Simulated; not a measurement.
## V_H (−1) in a 128-atom cell of AlH3 (Fd-3m)

Aim: the structure, spin and electronic states of V_H in AlH3 (Fd-3m) with charge −1. The model is a cell of 128 host atoms with 1 H taken out.

Program: an electronic-structure code. Level of theory: plane-wave PAW DFT, PBEsol and r2SCAN; relaxation and single points of a defect supercell at fixed charge in a uniform background. Results are calculated unless marked as measured.

### 1. Starting point

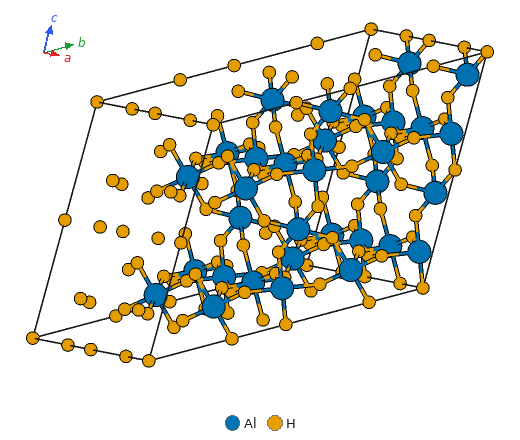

The cell as given, slightly off an axis (aluminium blue, hydrogen orange). Bonds to atoms that aren't drawn are left out. Some periodic images of atoms are drawn too.

The cell holds 127 atoms: 32 Al and 95 H. Cell: a = 12.758 Å, b = 12.758 Å, c = 12.758 Å, α = 60.0°, β = 60.0°, γ = 60.0°. It derives from AlH3 (space group Fd-3m). Nearest the centre at fractional (0.348, 0.348, 0.652): Al19 at 1.72 Å, Al20 at 1.72 Å, H13 at 2.36 Å, H15 at 2.36 Å, H31 at 2.36 Å, H29 at 2.36 Å, H22 at 2.51 Å, H24 at 2.51 Å. The cell carries charge −1.

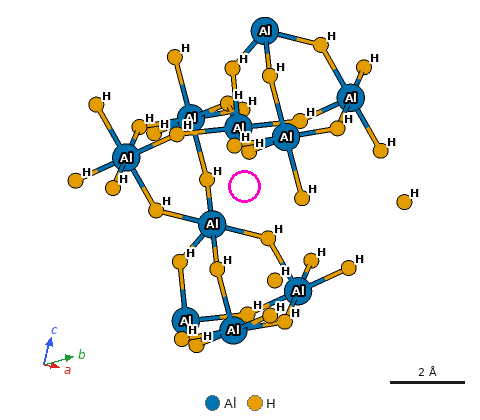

The atoms within 5 Å of the centre. A ring marks the centre wherever it is empty. Bonds to atoms that aren't drawn are left out.

Screening for the image-charge correction: ε∞ = 3.61, ε0 = 7.73, computed on the host (DFPT, PBEsol).

The cell's shortest repeat is 12.8 Å.

### 2. Relaxing the atoms, PBEsol

Each atom starts 0.03 Å or so off its site in a random direction: a symmetric start keeps its symmetry, and would miss off-centre moves and Jahn–Teller distortions. Forces are taken at the zone centre alone. The cell holds 1 electron more than the neutral one, with a uniform background that keeps it neutral on the whole.

The input, qm1.relax/input.yaml:

```yaml
crystal:
  lattice:
    - [0.0, 4.51051379, 4.51051379]
    - [4.51051379, 0.0, 4.51051379]
    - [4.51051379, 4.51051379, 0.0]
  atoms:
    - { symbol: Al, position: [0.125, 0.625, 0.625] }
    - { symbol: Al, position: [0.625, 0.125, 0.625] }
    - { symbol: Al, position: [0.625, 0.625, 0.125] }
    - { symbol: Al, position: [0.625, 0.625, 0.625] }
    - { symbol: H, position: [0.30329928, 0.30329928, 0.69670072] }
    - { symbol: H, position: [0.69670072, 0.69670072, 0.30329928] }
    - { symbol: H, position: [0.30329928, 0.69670072, 0.30329928] }
    - { symbol: H, position: [0.69670072, 0.30329928, 0.69670072] }
    - { symbol: H, position: [0.69670072, 0.30329928, 0.30329928] }
    - { symbol: H, position: [0.30329928, 0.69670072, 0.69670072] }
    - { symbol: H, position: [0.94670072, 0.94670072, 0.55329928] }
    - { symbol: H, position: [0.55329928, 0.55329928, 0.94670072] }
    - { symbol: H, position: [0.94670072, 0.55329928, 0.94670072] }
    - { symbol: H, position: [0.55329928, 0.94670072, 0.55329928] }
    - { symbol: H, position: [0.55329928, 0.94670072, 0.94670072] }
    - { symbol: H, position: [0.94670072, 0.55329928, 0.55329928] }
  supercell: [2, 2, 2]
  defects: [{ vacancy: 21 }]
total_charge: -1
basis:
  ecutwfc: 420
  xc_grid: 2
hamiltonian:
  xc: pbesol
kpoints:
  mp_grid: { grid: [1, 1, 1] }
scf:
  occupations: { method: fixed }
  max_iter: 60
output:
  forces: true
  charged_corrections: { epsilon: 3.61, static_epsilon: 7.73 }
relax:
  f_tol: 0.02
  max_steps: 80
  random_displacement: { amplitude: 0.03, seed: 9342 }
checkpoint:
  write: "../qm1.relax.run"
  compress: false
  write_wavefunctions: true
  write_every: 100000
```

On the command line:

```sh
$ dft run input.yaml --threads 4 --pin off --max-ram 6594MiB --backend cpu --events-out ev --progress --plain --runs-dir out
```

Numbers of over 12 decimals in the logs are rounded to 6 here.

The program printed:

```text
[... repeated set-up lines and file paths are left out, and long positions are rounded to six places ...]
Engine: dft, aarch64-unknown-linux-gnu
Pseudopotentials: kind: paw
Pseudopotential: Al, paw, valence charge 3, recommended cutoff 420 eV (normal), Al.paw
Pseudopotential: H, paw, valence charge 1, recommended cutoff 420 eV (normal), H.paw
Functional definition: PBEsol
  exchange = pbesol_x
  correlation = pbesol_c
Crystal: 127 atoms, lattice volume = 1468.243 Å³
Basis set: ecut = 420 eV, 28763 PW (Γ), exchange–correlation on 180×180×180 points (8 copies of the dense FFT grid, shifted against one another)
Bands: 223, of which v1, the nominal top of the filled ones, is band 96 counted from 1 (95 counted from 0)
Symmetry: 1 space group operations
k-points: 1
Non-local potential: Al, projectors of the file, l = 0: 2, l = 1: 2, l = 2: 1
Non-local potential: H, projectors of the file, l = 0: 2, l = 1: 1
PAW form: soft (Blöchl's): semilocal exchange-correlation on the pseudo side does not see the compensation charge
PAW frozen core: Al, regenerated for the run's functional, and the local potential with it (the file was generated under x = pbe(κ = 0.804, μ = 0.219515), c = pbe(β = 0.066725))
PAW one-centre angular grid: Al, 110 points (default); XC on 64 Gauss nodes
PAW one-centre angular grid: H, 110 points (default); XC on 64 Gauss nodes
Initial density: superposition of atomic densities (neutral atoms scaled as one to the charged cell's electrons: chi_scale 0, normalization atom), corrected by the library's trained network
Initial wavefunctions: pseudopotential atomic-orbital guess
Functional: x = pbesol(κ = 0.804, μ = 0.123457), c = pbesol(β = 0.046)
SCF iter   1: F=—  HF=-18267.794460 eV  |F-HF|=—  |Δ(HF+E_count)|=         —  Δρ=1.00e-2  dr2=3.66e0  ethr=1.77e-3  ⟨swp⟩=4.0  Hψ=729  notcnv=0  defer=120
preconditioner: auto → Resta (q_TF=auto, 1.944 Å⁻¹)  ε∞=2.5  [insulator: Δε(μ)=1.468 eV  Ē_g=10.834 eV  n_scr=168 (ndim 8)  ℏωp=13.4 eV  f_vac=0.152  ε∞_Penn≈2.5  vacuum switching on, ρ_ref=8.5e-3 e/Å³]
SCF iter   2: F=—  HF=-18266.800391 eV  |F-HF|=—  |Δ(HF+E_count)|=   9.94e-1  Δρ=4.51e-3  dr2=3.08e-1  ethr=1.77e-3  ⟨swp⟩=2.0  Hψ=232  notcnv=0  defer=123
SCF iter   3: F=—  HF=-18266.725865 eV  |F-HF|=—  |Δ(HF+E_count)|=   7.45e-2  Δρ=1.24e-3  dr2=2.65e-2  ethr=1.61e-4  ⟨swp⟩=3.0  Hψ=299  notcnv=0  defer=125
SCF iter   4: F=—  HF=-18266.723939 eV  |F-HF|=—  |Δ(HF+E_count)|=   1.93e-3  Δρ=2.97e-4  dr2=5.97e-3  ethr=1.38e-5  ⟨swp⟩=2.0  Hψ=191  notcnv=0  defer=125
SCF iter   5: F=—  HF=-18266.724694 eV  |F-HF|=—  |Δ(HF+E_count)|=   7.55e-4  Δρ=1.97e-4  dr2=3.37e-3  ethr=3.11e-6  ⟨swp⟩=2.0  Hψ=153  notcnv=0  defer=125
SCF iter   6: F=—  HF=-18266.724386 eV  |F-HF|=—  |Δ(HF+E_count)|=   3.08e-4  Δρ=6.53e-5  dr2=3.20e-4  ethr=1.75e-6  ⟨swp⟩=2.0  Hψ=108  notcnv=0  defer=124
SCF iter   7: F=—  HF=-18266.724378 eV  |F-HF|=—  |Δ(HF+E_count)|=   7.30e-6  Δρ=1.49e-5  dr2=1.36e-5  ethr=1.67e-7  ⟨swp⟩=2.0  Hψ=224  notcnv=0  defer=124
SCF iter   8: F=-18266.724380 eV  HF=-18266.724380 eV  |F-HF|=1.00e-7  |Δ(HF+E_count)|=   1.80e-6  Δρ=2.30e-6  dr2=1.35e-7  ethr=5.21e-9  ⟨swp⟩=4.0  Hψ=438  notcnv=0
SCF 1 converged in 8 iterations: F = -18266.724380 eV  dr2 = 1.35e-7
  greatest PAW one-centre occupation: 0.427 electrons in one spin orbital (limit 2), on the Al atom at site 19 (counted from 0), in its partial waves of l = 0
relax step   1: F+E_penalty+E_count = -18266.72438022 eV  Δ(F+E_penalty+E_count) = +0.000e0 eV  max|allowed force component| = 1.306e0 eV/Å  Δτ_max = 0.0000 Å  (8 SCF iters, dr2 threshold 1.00e-5 eV, accepted)
[... the SCF cycles and remarks between the steps are left out from here to the last step ...]
relax step   2: F+E_penalty+E_count = -18267.77288497 eV  Δ(F+E_penalty+E_count) = -1.049e0 eV  max|allowed force component| = 8.184e-1 eV/Å  Δτ_max = 0.1947 Å  (5 SCF iters, dr2 threshold 1.00e-4 eV, accepted)
relax step   3: F+E_penalty+E_count = -18267.94067116 eV  Δ(F+E_penalty+E_count) = -1.678e-1 eV  max|allowed force component| = 9.809e-1 eV/Å  Δτ_max = 0.1994 Å  (5 SCF iters, dr2 threshold 4.19e-5 eV, accepted)
relax step   4: F+E_penalty+E_count = -18268.06728873 eV  Δ(F+E_penalty+E_count) = -1.266e-1 eV  max|allowed force component| = 1.184e-1 eV/Å  Δτ_max = 0.0765 Å  (4 SCF iters, dr2 threshold 1.00e-4 eV, accepted)
relax step   5: F+E_penalty+E_count = -18268.06872007 eV  Δ(F+E_penalty+E_count) = -1.431e-3 eV  max|allowed force component| = 5.963e-2 eV/Å  Δτ_max = 0.0364 Å  (5 SCF iters, dr2 threshold 8.76e-7 eV, accepted)
relax step   6: F+E_penalty+E_count = -18268.07286403 eV  Δ(F+E_penalty+E_count) = -4.144e-3 eV  max|allowed force component| = 3.649e-2 eV/Å  Δτ_max = 0.0267 Å  (6 SCF iters, accepted)
SCF iter   1: F=—  HF=-18268.073448 eV  |F-HF|=—  |Δ(HF+E_count)|=         —  Δρ=2.63e-4  dr2=1.32e-3  ethr=6.07e-6  ⟨swp⟩=4.0  Hψ=380  notcnv=0  defer=125
SCF iter   2: F=—  HF=-18268.073136 eV  |F-HF|=—  |Δ(HF+E_count)|=   3.12e-4  Δρ=1.22e-4  dr2=1.97e-4  ethr=6.87e-7  ⟨swp⟩=1.0  Hψ=231  notcnv=0  defer=116
SCF iter   3: F=—  HF=-18268.073078 eV  |F-HF|=—  |Δ(HF+E_count)|=   5.86e-5  Δρ=2.06e-5  dr2=5.41e-6  ethr=1.03e-7  ⟨swp⟩=2.0  Hψ=146  notcnv=0  defer=116
SCF iter   4: F=—  HF=-18268.073735 eV  |F-HF|=—  |Δ(HF+E_count)|=   6.57e-4  Δρ=2.85e-6  dr2=2.59e-7  ethr=2.82e-9  ⟨swp⟩=2.0  Hψ=199  notcnv=0  defer=116
SCF iter   5: F=-18268.073735 eV  HF=-18268.073735 eV  |F-HF|=2.28e-8  |Δ(HF+E_count)|=   7.72e-8  Δρ=9.93e-7  dr2=2.82e-8  ethr=5.21e-11  ⟨swp⟩=4.0  Hψ=515  notcnv=0
SCF 7 converged in 5 iterations: F = -18268.073735 eV  dr2 = 2.82e-8
relax step   7: F+E_penalty+E_count = -18268.07373492 eV  Δ(F+E_penalty+E_count) = -8.709e-4 eV  max|allowed force component| = 4.919e-3 eV/Å  Δτ_max = 0.0052 Å  (5 SCF iters, accepted)
NSCF: frozen V_eff on 1 k-points
the band table was solved once a step of the walk had ended and its energy, with any forces and stress, was formed, with the checks that follow a solve (1556 applications of the Hamiltonian). They found nothing against the state; [...]
SCF converged after 5 iterations
Free energy (F): -18268.073735 eV
Harris-Foulkes:  -18268.073735 eV  (|F-HF|=2.28e-8)
Internal energy: -18268.073735 eV  (E = F + TS)
E sigma→0 (E₀):  -18268.073735 eV
Fermi energy:    1.099919 eV
--- Per-component energies (eV) ---
  E_band       = -759.078219
  E_kinetic    = 2087.186933
  E_local      = -3185.047955  (includes V_loc(G=0)·N_el)
  E_nonlocal   = 452.682653
  E_hartree    = 1050.983120
  E_xc         = -2110.418610
  E_vxc        = -2040.017320  (∫ρ·V_xc dr)
  E_paw        = -14598.631368  (= ΣΔE_a)
  E_vpaw       = -175.730838  (= ΣTr[D̂ρ^β])
  E_aug_tail   = -0.118048  (compensation charges beyond the density's cutoff)
  E_ewald      = -1965.322908
  E_core_change = 0.612449  (= ΣΔE_core)
  E_smearing   = -0.000000  (= −TS)
  E_closure    = 0.000000  (closes the sum)
  E_deformation_potential = -7.432745  (in the stress; not in F)
  Σ components = -18268.073735   (vs F -18268.073735, Δ=0.00e0)
--- Forces (eV/Å), atoms counted from 1 ---
  atom   1  Al     0.00000861     0.00076062     0.00181916
  atom   2  Al     0.00088340     0.00019901     0.00242941
  [... 10 atoms left out ...]
  atom  13  H     -0.00351068     0.00150203     0.00360338
  [... 1 atom left out ...]
  atom  15  H      0.00032525    -0.00297497     0.00273748
  [... 3 atoms left out ...]
  atom  19  Al     0.00165431     0.00085695     0.00114501
  atom  20  Al    -0.00046776    -0.00241495    -0.00042453
  [... 1 atom left out ...]
  atom  22  H     -0.00036054    -0.00075009     0.00009836
  atom  23  H     -0.00098532     0.00064799    -0.00137927
  atom  24  H     -0.00124363     0.00134941    -0.00229065
  atom  25  H      0.00125067    -0.00107379    -0.00121005
  [... 3 atoms left out ...]
  atom  29  H      0.00004226     0.00037835    -0.00032350
  [... 1 atom left out ...]
  atom  31  H      0.00040814    -0.00127119    -0.00149107
  [... 96 atoms left out ...]
  max |Σ_I F_I| component: 2.55e-5 eV/Å
--- Charged-cell corrections in eV (Makov–Payne, q = -1.000 e, ε = 7.730) ---
  F (periodic)     = -18268.073735  (uncorrected; the corrections below are reported, never added to it)
  E_corr1          = +0.236691  (monopole, q²α_M/2εL)
  F Makov-Payne    = -18267.837043  (F + E_corr1; no measured alignment; for a localised charge, not one spread in a band: unchecked)
  no potential alignment in this run, which stands beside a crystal: run the host's input off dft write-host-input, and read the two finished runs by dft place-levels (neither reads a slab, a wire or a sheet, whose cell leaves a vacuum)
--- Band table (eV) ---
  k-point 0: bands = ["-9.1488", "-8.5683", "-8.5524", "-8.5418", [... 215 left out ...] "10.4798", "10.6151", "10.6266", "10.6430"]
--- Relaxed structure (7 steps of the walk, 7 accepted, 0 SCFs on fresh bases) ---
  F+E_penalty+E_count = -18268.07373492 eV   max|allowed force component| = 4.919e-3 eV/Å
  atoms:
    - { symbol: Al, position: [0.064349, 0.313335, 0.311111] }
    - { symbol: Al, position: [0.313242, 0.064438, 0.311129] }
    [... 10 atoms left out ...]
    - { symbol: H, position: [0.476525, 0.278360, 0.476295] }
    [... 1 atom left out ...]
    - { symbol: H, position: [0.278223, 0.476647, 0.476333] }
    [... 3 atoms left out ...]
    - { symbol: Al, position: [0.315775, 0.315855, 0.581035] }
    - { symbol: Al, position: [0.315812, 0.315848, 0.787340] }
    [... 1 atom left out ...]
    - { symbol: H, position: [0.144798, 0.346185, 0.651342] }
    - { symbol: H, position: [0.346097, 0.144886, 0.857691] }
    - { symbol: H, position: [0.346117, 0.144906, 0.651354] }
    - { symbol: H, position: [0.144831, 0.346140, 0.857671] }
    [... 3 atoms left out ...]
    - { symbol: H, position: [0.278235, 0.476692, 0.768767] }
    [... 1 atom left out ...]
    - { symbol: H, position: [0.476647, 0.278287, 0.768764] }
    [... 96 atoms left out ...]
```

Elapsed: 35 s, on 4 threads of Arm Neoverse V2, shared host; peak memory 1.4 GiB.

The steps of the relaxation:

```
step  energy less that of the first step (eV)  largest force component (eV/Å)
   1                                   0.0000                          1.3059
   2                                  -1.0485                          0.8184
   3                                  -1.2163                          0.9809
   4                                  -1.3429                          0.1184
   5                                  -1.3443                          0.0596
   6                                  -1.3485                          0.0365
   7                                  -1.3494                          0.0049
```

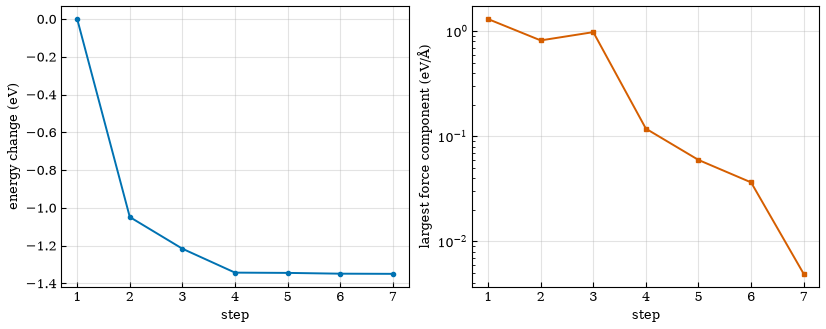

Energy and largest force along the relaxation.

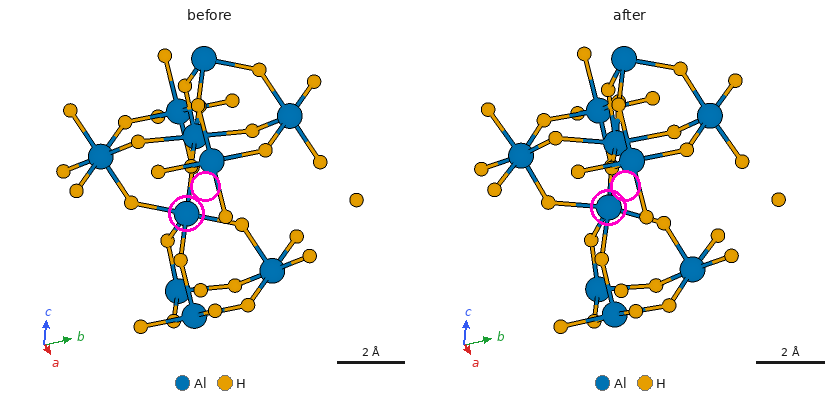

Before and after: the atoms that start within 5 Å of the centre. Al19, which moves most, is ringed if it is among them. A ring with no atom in it marks the empty centre. Bonds to atoms that aren't drawn are left out.

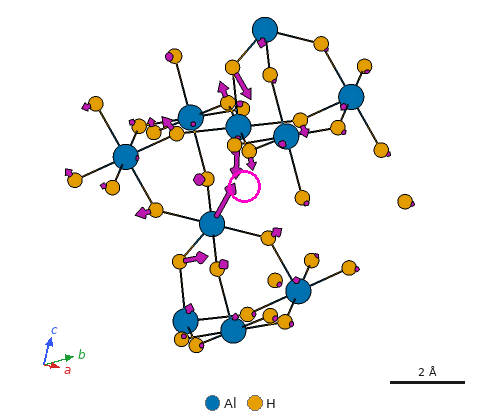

Displacements in the relaxation from the typed sites near the centre, exaggerated; the longest in the cell stands for 0.29 Å. A ring marks the centre wherever it is empty. Bonds to atoms that aren't drawn are left out.

The atoms that moved most (Å, from the sites as typed, ahead of the random displacement):

```
atom      dx      dy      dz  length
Al19   0.197   0.197   0.061   0.286
Al20  -0.197  -0.196   0.061   0.285
 H12   0.082   0.082   0.148   0.188
 H27  -0.081  -0.082   0.147   0.187
 H23   0.023   0.065  -0.080   0.105
 H25   0.064   0.023  -0.080   0.105
 H22  -0.023  -0.064  -0.080   0.105
 H24  -0.064  -0.022  -0.080   0.104
```

The largest force component ends at 0.0049 eV/Å, within the tolerance of 0.02 eV/Å. The energy fell by 1.35 eV, counted from the randomly displaced start.

Neighbours of the ideal centre at the end:

```
atom  distance (Å)
Al19         1.441
Al20         1.441
 H13         2.314
 H31         2.315
 H15         2.315
 H29         2.315
 H24         2.612
 H23         2.612
 H25         2.613
 H22         2.613
```

(Continued in part 2 of 2.)

[Logs are printed without paths, hosts, clocks, repeated set-up lines and the standing remarks that a program may print on its own settings, such as how far it seeks lower states.]

[Hosts, paths, dates, database ids (printed as entryN), source tags and the programs' standing remarks are cut or masked in the printed files.]

[A defect's name tells the site on which it was built; relaxed atoms can leave that site.]

[For some hosts the program warned that the k-mesh of the response run may be too coarse for force constants and the static dielectric constant; such warnings are not shown here.]
